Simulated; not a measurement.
**BP (F-43m): H_P, q = +3**

Wanted: the geometry of H_P at charge +3 in BP (F-43m), and the states that it brings. We take a cell of 54 host atoms with 1 P taken out and 1 H put in.

Program: an electronic-structure code. Level of theory: plane-wave PAW DFT, r2SCAN; relaxation and single points of a defect supercell at fixed charge in a uniform background. Results are calculated unless marked as measured.

### Step 1. The starting structure

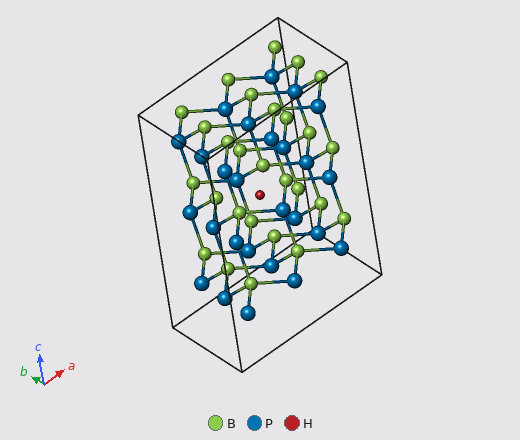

The starting structure, seen slightly off an axis (boron green, phosphorus blue, hydrogen red).

The cell holds 54 atoms: 27 B, 26 P and 1 H. Its edges and angles: a = 9.623 Å, b = 9.623 Å, c = 9.623 Å, α = 60.0°, β = 60.0°, γ = 60.0°. It derives from BP (space group F-43m). Nearest the centre at fractional (0.250, 0.583, 0.583): H10 at 0.00 Å, B35 at 1.96 Å, B29 at 1.96 Å, B17 at 1.96 Å, B33 at 1.96 Å, P28 at 3.21 Å, P14 at 3.21 Å, P6 at 3.21 Å. The cell carries charge +3.

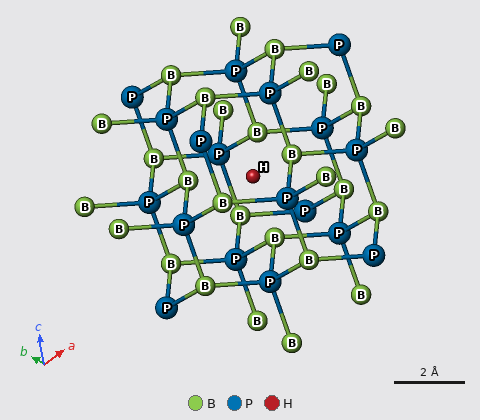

The atoms within 5 Å of the centre.

Coordinates:

```xyz
54
Lattice="0.0000 6.8046 6.8046 6.8046 0.0000 6.8046 6.8046 6.8046 0.0000" Properties=species:S:1:pos:R:3 pbc="T T T"
B     0.0000    0.0000    0.0000
P     3.4023    3.4023    3.4023
B     2.2682    2.2682    0.0000
P     5.6705    5.6705    3.4023
B     4.5364    4.5364    0.0000
P     7.9386    7.9386    3.4023
B     2.2682    0.0000    2.2682
P     5.6705    3.4023    5.6705
B     4.5364    2.2682    2.2682
H     7.9386    5.6705    5.6705
B     6.8046    4.5364    2.2682
P    10.2068    7.9386    5.6705
B     4.5364    0.0000    4.5364
P     7.9386    3.4023    7.9386
B     6.8046    2.2682    4.5364
P    10.2068    5.6705    7.9386
B     9.0727    4.5364    4.5364
P    12.4750    7.9386    7.9386
B     0.0000    2.2682    2.2682
P     3.4023    5.6705    5.6705
B     2.2682    4.5364    2.2682
P     5.6705    7.9386    5.6705
B     4.5364    6.8046    2.2682
P     7.9386   10.2068    5.6705
B     2.2682    2.2682    4.5364
P     5.6705    5.6705    7.9386
B     4.5364    4.5364    4.5364
P     7.9386    7.9386    7.9386
B     6.8046    6.8046    4.5364
P    10.2068   10.2068    7.9386
B     4.5364    2.2682    6.8046
P     7.9386    5.6705   10.2068
B     6.8046    4.5364    6.8046
P    10.2068    7.9386   10.2068
B     9.0727    6.8046    6.8046
P    12.4750   10.2068   10.2068
B     0.0000    4.5364    4.5364
P     3.4023    7.9386    7.9386
B     2.2682    6.8046    4.5364
P     5.6705   10.2068    7.9386
B     4.5364    9.0727    4.5364
P     7.9386   12.4750    7.9386
B     2.2682    4.5364    6.8046
P     5.6705    7.9386   10.2068
B     4.5364    6.8046    6.8046
P     7.9386   10.2068   10.2068
B     6.8046    9.0727    6.8046
P    10.2068   12.4750   10.2068
B     4.5364    4.5364    9.0727
P     7.9386    7.9386   12.4750
B     6.8046    6.8046    9.0727
P    10.2068   10.2068   12.4750
B     9.0727    9.0727    9.0727
P    12.4750   12.4750   12.4750
```

The host's dielectric constants go in as inputs: 9.31 for the electrons alone, 9.42 with the ions, computed on the host (DFPT, PBEsol, on the r2SCAN cell), and a cell off the functional's own equilibrium shifts the ionic part.

The cell's shortest repeat is 9.6 Å.

The total moment is held at 1 μB.

### Step 2. Geometry, r2SCAN

Each atom starts 0.05 Å or so off its site in a random direction: a symmetric start keeps its symmetry, and would miss off-centre moves and Jahn–Teller distortions. Forces are taken on a 2×2×2 shifted mesh. The cell holds 3 electrons fewer than the neutral one, with a uniform background that keeps it neutral on the whole. The electron count is odd, so at least one spin is unpaired; this run locks the moment at 1 μB.

File qp3_M1.relax/input.yaml:

```yaml
crystal:
  lattice:
    - [0.0, 2.26818541, 2.26818541]
    - [2.26818541, 0.0, 2.26818541]
    - [2.26818541, 2.26818541, 0.0]
  atoms:
    - { symbol: B, position: [0.0, 0.0, 0.0] }
    - { symbol: P, position: [0.75, 0.75, 0.75] }
  supercell: [3, 3, 3]
  defects: [{ substitution: { at: 9, symbol: H } }]
total_charge: 3
basis:
  ecutwfc: 500
  xc_grid: 2
hamiltonian:
  xc: r2scan
  pseudopotentials: { kind: paw, paw: { folder: soft_1 } }
kpoints:
  mp_grid: { grid: [2, 2, 2], shift: [0.5, 0.5, 0.5] }
magnetization:
  spin_polarized: true
  initial_magnetization: 1
  spin_locking: { lock_magnetization: hard }
scf:
  occupations: { method: fixed }
  max_iter: 80
output:
  forces: true
  charged_corrections: { epsilon: 9.31, static_epsilon: 9.42 }
relax:
  f_tol: 0.02
  max_steps: 80
  random_displacement: { amplitude: 0.05, seed: 3561 }
checkpoint:
  write: "../qp3_M1.relax.run"
  compress: false
  write_wavefunctions: true
  write_every: 100000
```

On the command line:

```sh
$ dft run input.yaml --threads 4 --pin off --max-ram 7536MiB --backend cpu --events-out ev --progress --plain --runs-dir out
```

Numbers of over 12 decimals in the logs are rounded to 6 here.

What it wrote:

```text
[... repeated set-up lines and file paths are left out, and long positions are rounded to six places ...]
Warning: This run holds its total moment fixed (magnetization.spin_locking.lock_magnetization: hard) and mixes its density by anderson or broyden (scf.mixing.algorithm, typed or taken by auto). [...]
Engine: dft, aarch64-unknown-linux-gnu
Pseudopotentials: kind: paw
Pseudopotential: B, paw, valence charge 3, recommended cutoff 500 eV (meta_gga), soft_1/B.paw
Pseudopotential: P, paw, valence charge 5, recommended cutoff 500 eV (meta_gga), soft_1/P.paw
Pseudopotential: H, paw, valence charge 1, recommended cutoff 500 eV (meta_gga), soft_1/H.paw
Functional definition: r2SCAN
  parameter k0 = 0.174
  parameter k1 = 0.065
  parameter a1 = 4.9479
  exchange = r2scan_x(k0 = k0, k1 = k1, a1 = a1)
  correlation = r2scan_c
Crystal: 54 atoms, lattice volume = 630.129 Å³
Basis set: ecut = 500 eV, 16049 PW (Γ), exchange–correlation on 144×144×144 points (8 copies of the dense FFT grid, shifted against one another)
Bands: 159, of which v1, the nominal top of the filled ones, is band 105 counted from 1 (104 counted from 0)
Symmetry: 1 space group operations
k-points: 4 of 8 (time reversal used)
Non-local potential: B, projectors of the file, l = 0: 2, l = 1: 2, l = 2: 1
Non-local potential: P, projectors of the file, l = 0: 2, l = 1: 2, l = 2: 1
Non-local potential: H, projectors of the file, l = 0: 2, l = 1: 1
PAW form: soft (Blöchl's): semilocal exchange-correlation on the pseudo side does not see the compensation charge
PAW frozen core: B, regenerated for the run's functional (the file was generated under x = pbe(κ = 0.804, μ = 0.219515), c = pbe(β = 0.066725))
PAW frozen core: P, regenerated for the run's functional (the file was generated under x = pbe(κ = 0.804, μ = 0.219515), c = pbe(β = 0.066725))
PAW one-centre angular grid: B, 302 points (default); XC on 223 of its mesh's 2233 points in the sphere
PAW one-centre angular grid: P, 302 points (default); XC on 160 Gauss nodes
PAW one-centre angular grid: H, 302 points (default); XC on 160 Gauss nodes
Starting moments: Σ|m| = 1 μB on 54 of 54 sites
Initial wavefunctions: pseudopotential atomic-orbital guess
Functional: x = r2scan, c = r2scan; τ floored in thin density (d = 2e-4 eV/Å³)
SCF iter   1: F=—  HF=-24036.504187 eV  |F-HF|=—  |Δ(HF+E_count)|=         —  Δρ=4.25e-2 (↑4.25e-2 ↓4.16e-2)  dr2=5.05e1  dr2_τ=1.26e0  dr2_m=4.30e-3  M=1.000 μB ∫|m|=1.001 μB  β_m=1.20  ethr=3.10e-3  ⟨swp⟩=6.0  Hψ=4995  notcnv=0  defer=398
preconditioner: auto → Resta (q_TF=auto, 2.270 Å⁻¹)  ε∞=4.4  [insulator: Δε(μ)=0.030 eV  Ē_g=11.539 eV  n_scr=136 (ndim 8)  ℏωp=21.4 eV  f_vac=0.000  ε∞_Penn≈4.4]
spin=Collinear: Resta preconditioning applied to the charge; magnetization (m = ρ↑ − ρ↓) channel mixes plain (no charge-response kernel on spin).
SCF iter   2: F=—  HF=-24029.561853 eV  |F-HF|=—  |Δ(HF+E_count)|=    6.94e0  Δρ=2.93e-2 (↑2.93e-2 ↓2.91e-2)  dr2=2.25e1  dr2_τ=4.66e-2  dr2_m=2.11e-4  M=1.000 μB ∫|m|=1.062 μB  β_m=1.20  ethr=3.10e-3  ⟨swp⟩=2.0  Hψ=2021  notcnv=0  defer=416  κ⁻¹=1.0e0(r=1)
SCF iter   3: F=—  HF=-24026.417899 eV  |F-HF|=—  |Δ(HF+E_count)|=    3.14e0  Δρ=1.03e-2 (↑1.01e-2 ↓1.03e-2)  dr2=2.50e0  dr2_τ=8.55e-3  dr2_m=3.98e-4  M=1.000 μB ∫|m|=1.110 μB  β_m=1.20  ethr=3.10e-3  ⟨swp⟩=3.0  Hψ=1753  notcnv=0  defer=419  κ⁻¹=5.3e-2(r=2)
SCF iter   4: F=—  HF=-24026.316703 eV  |F-HF|=—  |Δ(HF+E_count)|=   1.01e-1  Δρ=5.29e-3 (↑5.29e-3 ↓5.27e-3)  dr2=7.85e-1  dr2_τ=2.16e-3  dr2_m=3.56e-5  M=1.000 μB ∫|m|=1.087 μB  β_m=1.20  ethr=1.19e-3  ⟨swp⟩=2.0  Hψ=1352  notcnv=0  defer=420  κ⁻¹=9.7e-3(r=3)
SCF iter   5: F=—  HF=-24026.294857 eV  |F-HF|=—  |Δ(HF+E_count)|=   2.18e-2  Δρ=1.27e-3 (↑1.24e-3 ↓1.27e-3)  dr2=5.25e-2  dr2_τ=4.21e-4  dr2_m=9.18e-5  M=1.000 μB ∫|m|=1.077 μB  β_m=1.20  ethr=3.75e-4  ⟨swp⟩=4.0  Hψ=1733  notcnv=0  defer=420  κ⁻¹=1.6e-4(r=4)
SCF iter   6: F=—  HF=-24026.298561 eV  |F-HF|=—  |Δ(HF+E_count)|=   3.70e-3  Δρ=8.26e-4 (↑8.26e-4 ↓7.79e-4)  dr2=1.96e-2  dr2_τ=9.66e-5  dr2_m=3.71e-5  M=1.000 μB ∫|m|=1.089 μB  β_m=1.20  ethr=2.51e-5  ⟨swp⟩=3.1  Hψ=1527  notcnv=0  defer=420  κ⁻¹=1.0e-4(r=5)
SCF iter   7: F=—  HF=-24026.300191 eV  |F-HF|=—  |Δ(HF+E_count)|=   1.63e-3  Δρ=3.83e-4 (↑3.81e-4 ↓3.83e-4)  dr2=1.88e-3  dr2_τ=4.67e-5  dr2_m=1.34e-6  M=1.000 μB ∫|m|=1.085 μB  β_m=1.20  ethr=9.38e-6  ⟨swp⟩=3.5  Hψ=1726  notcnv=0  defer=420  κ⁻¹=2.6e-5(r=6)
SCF iter   8: F=—  HF=-24026.301133 eV  |F-HF|=—  |Δ(HF+E_count)|=   9.42e-4  Δρ=1.31e-4 (↑1.31e-4 ↓1.29e-4)  dr2=2.63e-4  dr2_τ=3.65e-6  dr2_m=6.32e-7  M=1.000 μB ∫|m|=1.084 μB  β_m=1.20  ethr=8.97e-7  ⟨swp⟩=2.6  Hψ=1976  notcnv=0  defer=420  κ⁻¹=5.9e-6(r=7)
SCF iter   9: F=—  HF=-24026.301283 eV  |F-HF|=—  |Δ(HF+E_count)|=   1.50e-4  Δρ=2.90e-5 (↑2.90e-5 ↓2.75e-5)  dr2=1.83e-5  dr2_τ=2.13e-7  dr2_m=2.20e-7  M=1.000 μB ∫|m|=1.084 μB  β_m=1.20  ethr=1.26e-7  ⟨swp⟩=2.6  Hψ=1706  notcnv=0  defer=420  κ⁻¹=3.8e-7(r=8)
SCF iter  10: F=—  HF=-24026.301282 eV  |F-HF|=—  |Δ(HF+E_count)|=   6.40e-7  Δρ=1.27e-5 (↑1.07e-5 ↓1.27e-5)  dr2=2.98e-6  dr2_τ=8.99e-8  dr2_m=7.67e-8  M=1.000 μB ∫|m|=1.084 μB  β_m=1.20  ethr=4.78e-9  ⟨swp⟩=4.0  Hψ=3427  notcnv=0  κ⁻¹=1.7e-7(r=8)
SCF iter  11: F=-24026.301282 eV  HF=-24026.301282 eV  |F-HF|=6.34e-8  |Δ(HF+E_count)|=   6.52e-7  Δρ=4.50e-6 (↑4.50e-6 ↓4.09e-6)  dr2=3.44e-7  dr2_τ=1.62e-8  dr2_m=1.17e-8  M=1.000 μB ∫|m|=1.084 μB  ethr=1.43e-9  ⟨swp⟩=3.2  Hψ=2770  notcnv=0
SCF 1 converged in 11 iterations: F = -24026.301282 eV  dr2 = 3.44e-7
  greatest PAW one-centre occupation: 0.764 electrons in one spin orbital (limit 2), on the P atom at site 39 (counted from 0), in its partial waves of l = 0
relax step   1: F+E_penalty+E_count = -24026.30128152 eV  Δ(F+E_penalty+E_count) = +0.000e0 eV  max|allowed force component| = 2.751e0 eV/Å  Δτ_max = 0.0000 Å  (11 SCF iters, dr2 threshold 1.00e-5 eV, accepted)
[... the SCF cycles and remarks between the steps are left out from here to the last step ...]
relax step   2: F+E_penalty+E_count = -24027.93778687 eV  Δ(F+E_penalty+E_count) = -1.637e0 eV  max|allowed force component| = 1.022e0 eV/Å  Δτ_max = 0.1883 Å  (8 SCF iters, dr2 threshold 1.00e-4 eV, accepted)
relax step   3: F+E_penalty+E_count = -24028.31589199 eV  Δ(F+E_penalty+E_count) = -3.781e-1 eV  max|allowed force component| = 2.526e-1 eV/Å  Δτ_max = 0.1101 Å  (6 SCF iters, dr2 threshold 6.53e-5 eV, accepted)
relax step   4: F+E_penalty+E_count = -24028.43946648 eV  Δ(F+E_penalty+E_count) = -1.236e-1 eV  max|allowed force component| = 4.299e-1 eV/Å  Δτ_max = 0.1950 Å  (9 SCF iters, dr2 threshold 3.99e-6 eV, accepted)
[...]
SCF iter   4: F=—  HF=-24029.217466 eV  |F-HF|=—  |Δ(HF+E_count)|=   2.81e-5  Δρ=2.18e-5 (↑2.18e-5 ↓1.59e-5)  dr2=6.80e-6  dr2_τ=1.85e-8  dr2_m=4.31e-7  M=1.000 μB ∫|m|=1.071 μB  β_m=1.20  ethr=5.02e-8  ⟨swp⟩=2.0  Hψ=1451  notcnv=0  defer=408  κ⁻¹=5.5e-3(r=3)
SCF iter   5: F=—  HF=-24029.217286 eV  |F-HF|=—  |Δ(HF+E_count)|=   1.79e-4  Δρ=9.25e-6 (↑8.31e-6 ↓9.25e-6)  dr2=1.08e-6  dr2_τ=3.89e-9  dr2_m=8.47e-8  M=1.000 μB ∫|m|=1.071 μB  β_m=1.20  ethr=3.25e-9  ⟨swp⟩=2.1  Hψ=1710  notcnv=0  defer=404  κ⁻¹=6.0e-4(r=4)
SCF iter   6: F=—  HF=-24029.217287 eV  |F-HF|=—  |Δ(HF+E_count)|=   7.39e-7  Δρ=3.96e-6 (↑3.54e-6 ↓3.96e-6)  dr2=2.29e-7  dr2_τ=7.46e-10  dr2_m=4.53e-9  M=1.000 μB ∫|m|=1.071 μB  β_m=1.20  ethr=5.18e-10  ⟨swp⟩=2.0  Hψ=1709  notcnv=0  defer=404  κ⁻¹=2.1e-4(r=5)
SCF iter   7: F=—  HF=-24029.217287 eV  |F-HF|=—  |Δ(HF+E_count)|=   1.09e-7  Δρ=1.57e-6 (↑1.57e-6 ↓1.53e-6)  dr2=5.54e-8  dr2_τ=1.83e-10  dr2_m=5.07e-10  M=1.000 μB ∫|m|=1.071 μB  β_m=1.20  ethr=4.78e-11  ⟨swp⟩=4.0  Hψ=3399  notcnv=0  κ⁻¹=5.5e-5(r=6)
SCF iter   8: F=—  HF=-24029.217287 eV  |F-HF|=—  |Δ(HF+E_count)|=   2.13e-8  Δρ=5.91e-7 (↑5.91e-7 ↓5.02e-7)  dr2=5.64e-9  dr2_τ=5.84e-11  dr2_m=2.83e-10  M=1.000 μB ∫|m|=1.071 μB  β_m=1.20  ethr=2.65e-11  ⟨swp⟩=3.8  Hψ=3124  notcnv=0  κ⁻¹=8.5e-6(r=7)
SCF iter   9: F=-24029.217287 eV  HF=-24029.217287 eV  |F-HF|=7.89e-10  |Δ(HF+E_count)|=   3.87e-9  Δρ=2.78e-7 (↑2.71e-7 ↓2.78e-7)  dr2=1.49e-9  dr2_τ=1.06e-11  dr2_m=4.08e-11  M=1.000 μB ∫|m|=1.071 μB  ethr=2.70e-12  ⟨swp⟩=2.6  Hψ=2307  notcnv=0
SCF 14 converged in 9 iterations: F = -24029.217287 eV  dr2 = 1.49e-9
relax step  14: F+E_penalty+E_count = -24029.21728720 eV  Δ(F+E_penalty+E_count) = -5.155e-4 eV  max|allowed force component| = 5.898e-3 eV/Å  Δτ_max = 0.0042 Å  (9 SCF iters, accepted)
NSCF: frozen V_eff on 4 k-points
the band table was solved once a step of the walk had ended and its energy, with any forces and stress, was formed, with the checks that follow a solve (7894 applications of the Hamiltonian). They found nothing against the state; [...]
iter 1 solved again at ethr=1.00e-12 eV; its pass at ethr=3.10e-3 eV (dr2=1.49e-9 eV) is discarded
SCF iter   1: F=—  HF=-24029.217287 eV  |F-HF|=—  |Δ(HF+E_count)|=         —  Δρ=2.78e-7 (↑2.72e-7 ↓2.78e-7)  dr2=1.50e-9  dr2_τ=1.07e-11  dr2_m=4.15e-11  M=1.000 μB ∫|m|=1.071 μB  β_m=1.20  ethr=1.00e-12  ⟨swp⟩=2.8  Hψ=4433  notcnv=0
SCF iter   2: F=-24029.217287 eV  HF=-24029.217287 eV  |F-HF|=4.29e-10  |Δ(HF+E_count)|=  4.98e-10  Δρ=2.01e-7 (↑2.01e-7 ↓1.98e-7)  dr2=8.91e-10  dr2_τ=4.26e-12  dr2_m=2.24e-12  M=1.000 μB ∫|m|=1.071 μB  ethr=1.00e-12  ⟨swp⟩=2.0  Hψ=1597  notcnv=0
SCF 15 converged in 2 iterations: F = -24029.217287 eV  dr2 = 8.91e-10
NSCF: frozen V_eff on 4 k-points
the band table was solved once a step of the walk had ended and its energy, with any forces and stress, was formed, with the checks that follow a solve (4849 applications of the Hamiltonian). They found nothing against the state; [...]
SCF converged after 2 iterations
Stability not checked: this state was not tested for a lower state beside it, because the mixer in use, unlike msr1, does not test its closes by its own steps (another_mixer; see scf.mixing.algorithm and scf.lower_state_search)
Magnetization: 1.0000 μB (105.0000 up, 104.0000 down)
Absolute magnetization: 1.0727 μB (∫|ρ↑−ρ↓|, with the PAW one-centre terms)
Spin contamination: 0.0006 ħ² per cell (⟨S²⟩ above its minimum at these occupations)
Per-site moments (μB) at R_I (Å): [(0.013232, 0.804836), (0.00851066, 0.805582), (0.011904, 0.802718), [... 51 left out ...]
Free energy (F): -24029.217287 eV
Harris-Foulkes:  -24029.217287 eV  (|F-HF|=4.29e-10)
Internal energy: -24029.217287 eV  (E = F + TS)
E sigma→0 (E₀):  -24029.217287 eV
Fermi energy:    8.419096 (↑ 8.423724, ↓ 8.414468) eV
--- Per-component energies (eV) ---
  E_band       = 417.605374
  E_kinetic    = 3138.123631
  E_local      = -1848.013166  (includes V_loc(G=0)·N_el)
  E_nonlocal   = 1016.164835
  E_hartree    = 543.492953
  E_xc         = -2644.066773
  E_vxc        = -2837.090224  (∫ρ·V_xc dr)
  E_paw        = -16864.349700  (= ΣΔE_a)
  E_vpaw       = -267.230309  (= ΣTr[D̂ρ^β])
  E_aug_tail   = -0.000068  (compensation charges beyond the density's cutoff)
  E_vtau       = 128.664582  (kinetic-family band-sum trace: ∫τ·v_τ [+ j·A + Jᵃ·Aᵃ] dr)
  E_ewald      = -7367.709161
  E_core_change = -2.859838  (= ΣΔE_core)
  E_smearing   = -0.000000  (= −TS)
  E_closure    = -0.000000  (closes the sum)
  E_deformation_potential = 47.728576  (in the stress; not in F)
  Σ components = -24029.217287   (vs F -24029.217287, Δ=0.00e0)
--- Forces (eV/Å), atoms counted from 1 ---
  atom   1  B      0.00194423    -0.00139909    -0.00113116
  atom   2  P     -0.00260823     0.00264162    -0.00008018
  [... 5 atoms left out ...]
  atom   8  P     -0.00064476    -0.00017089     0.00177833
  [... 1 atom left out ...]
  atom  10  H      0.00592797    -0.00551457    -0.00193442
  [... 3 atoms left out ...]
  atom  14  P     -0.00152197     0.00107296     0.00065369
  [... 1 atom left out ...]
  atom  16  P     -0.00123869     0.00270680     0.00142761
  atom  17  B     -0.00338412     0.00420026    -0.00032069
  [... 4 atoms left out ...]
  atom  22  P     -0.00098230     0.00002830     0.00063793
  [... 3 atoms left out ...]
  atom  26  P      0.00041194    -0.00010201    -0.00026663
  [... 2 atoms left out ...]
  atom  29  B      0.00184573    -0.00194303     0.00072988
  [... 3 atoms left out ...]
  atom  33  B      0.00065881     0.00322548    -0.00210773
  [... 1 atom left out ...]
  atom  35  B     -0.00153108    -0.00075823    -0.00236764
  [... 19 atoms left out ...]
  max |Σ_I F_I| component: 5.88e-3 eV/Å
--- Charged-cell corrections in eV (Makov–Payne, q = +3.000 e, ε = 9.420) ---
  F (periodic)     = -24029.217287  (uncorrected; the corrections below are reported, never added to it)
  E_corr1          = +2.317447  (monopole, q²α_M/2εL)
  F Makov-Payne    = -24026.899840  (F + E_corr1; no measured alignment; for a localised charge, not one spread in a band: unchecked)
  no potential alignment in this run, which stands beside a crystal: run the host's input off dft write-host-input, and read the two finished runs by dft place-levels (neither reads a slab, a wire or a sheet, whose cell leaves a vacuum)
--- Band table (eV; the first three rows and the last of 8) ---
  k-point 0 ↑: bands = ["-7.1859", "-6.1834", "-5.6006", "-5.5629", [... 151 left out ...] "15.0786", "15.2729", "15.5690", "15.5997"]
  k-point 1 ↑: bands = ["-6.8532", "-6.5113", "-6.1561", "-5.8679", [... 151 left out ...] "15.2644", "15.3303", "15.3981", "15.4932"]
  [... further k-points left out ...]
--- Relaxed structure (14 steps of the walk, 12 accepted, 0 SCFs on fresh bases) ---
  F+E_penalty+E_count = -24029.21728720 eV   max|allowed force component| = 5.898e-3 eV/Å
  atoms:
    - { symbol: B, position: [5.101434175666208e-6, 0.001768, -0.001431] }
    - { symbol: P, position: [0.250928, 0.251474, 0.249264] }
    [... 5 atoms left out ...]
    - { symbol: P, position: [0.248521, 0.582098, 0.250543] }
    [... 1 atom left out ...]
    - { symbol: H, position: [0.281995, 0.492082, 0.613170] }
    [... 3 atoms left out ...]
    - { symbol: P, position: [0.248435, 0.921800, 0.249989] }
    [... 1 atom left out ...]
    - { symbol: P, position: [0.248449, 0.921420, 0.580295] }
    - { symbol: B, position: [-0.044640, 0.682818, 0.680870] }
    [... 4 atoms left out ...]
    - { symbol: P, position: [0.583115, 0.252539, 0.582658] }
    [... 3 atoms left out ...]
    - { symbol: P, position: [0.587371, 0.582369, 0.250289] }
    [... 2 atoms left out ...]
    - { symbol: B, position: [0.334137, 0.333968, 0.665862] }
    [... 3 atoms left out ...]
    - { symbol: B, position: [0.349016, 0.682772, 0.287222] }
    [... 1 atom left out ...]
    - { symbol: B, position: [0.349132, 0.682743, 0.681014] }
    [... 19 atoms left out ...]
```

Run time: 12 min. Hardware: 4 threads of Arm Neoverse V1, shared host; peak memory 3.5 GiB.

(Continued in part 2 of 2.)

[Logs are printed without paths, hosts, clocks, repeated set-up lines and the standing remarks that a program may print on its own settings, such as how far it seeks lower states.]

[Hosts, paths, dates, database ids (printed as entryN), source tags and the programs' standing remarks are cut or masked in the printed files.]

[A defect's name tells the site on which it was built; relaxed atoms can leave that site.]

[For some hosts the program warned that the k-mesh of the response run may be too coarse for force constants and the static dielectric constant; such warnings are not shown here.]
